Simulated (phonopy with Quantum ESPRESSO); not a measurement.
# Vibrational modes of BaC₂

BaC₂ (space group R3̄m, No. 166). The arrows show how the atoms move in two of the vibrations at the zone centre; half a period later all arrows turn round. Modes computed with LDA in Quantum ESPRESSO and phonopy from the forces in 1 × 1 × 1 supercells with displaced atoms (6 × 6 × 6 k-points for the unit cell).

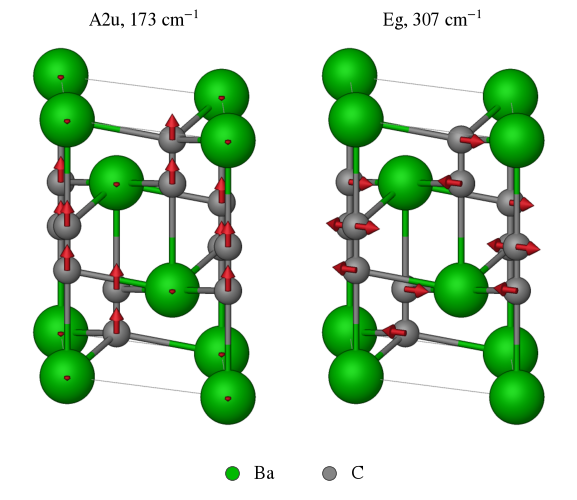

The A2u mode at 173 cm⁻¹: C has 85 % of the kinetic energy. The Eg mode at 307 cm⁻¹ is twofold, so the motion can also point elsewhere; in it only C atoms move.

Whether BaC₂ takes this structure at room conditions isn't tested here.

Run time: 40 s on 2 threads of AMD EPYC 7B13 (Zen 3), shared host (Quantum ESPRESSO, forces on displaced supercells, LDA, BaC2, 3 atoms, k-mesh 6×6×6, supercell 1×1×1).

[This study's Quantum ESPRESSO runs used version 7.5.]
